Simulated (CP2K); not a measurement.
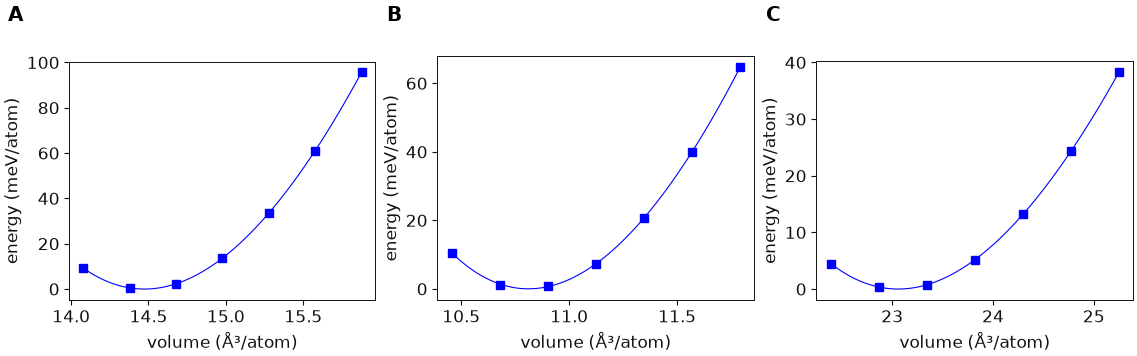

Each panel shows the energy against volume for one of these solids: InAs, Fm-3m (No. 225); Ta₃N, P-3m1 (No. 164); ZrTiN₂, P4/mmm (No. 123).

How it was computed, with CP2K 2026.2: DFT in Gaussian orbitals with a plane-wave density, no spin polarisation; energies at scaled volumes of the given cell, shape and fractions fixed, counted from the fit's minimum, third-order Birch-Murnaghan fit. Level: PBEsol.

Q: Which panel belongs to which solid?

A: A is Ta₃N (energy from 0.52 meV/atom to 95.58 meV/atom, V0 14.47 Å³/atom, B0 263 GPa); B is ZrTiN₂ (energy from 0.81 meV/atom to 64.69 meV/atom, V0 10.81 Å³/atom, B0 272 GPa); C is InAs (energy from 0.36 meV/atom to 38.32 meV/atom, V0 23.06 Å³/atom, B0 70.4 GPa).

For Ta₃N, limits of the calculation: shape and atomic fractions are frozen while scaling, which makes layered, chain and framework solids too stiff.

For ZrTiN₂, limits of the calculation: shape and atomic fractions are frozen while scaling, which makes layered, chain and framework solids too stiff.

Time and hardware: 3 timed runs behind this (PBEsol equation of state; inputs of 2 to 4 atoms) took 4.9 to 14 min of wall time each, on 1 to 3 threads of Arm Neoverse N1 or Intel Xeon 6975P-C (Granite Rapids). The hosts were shared with other jobs, which can slow a run.
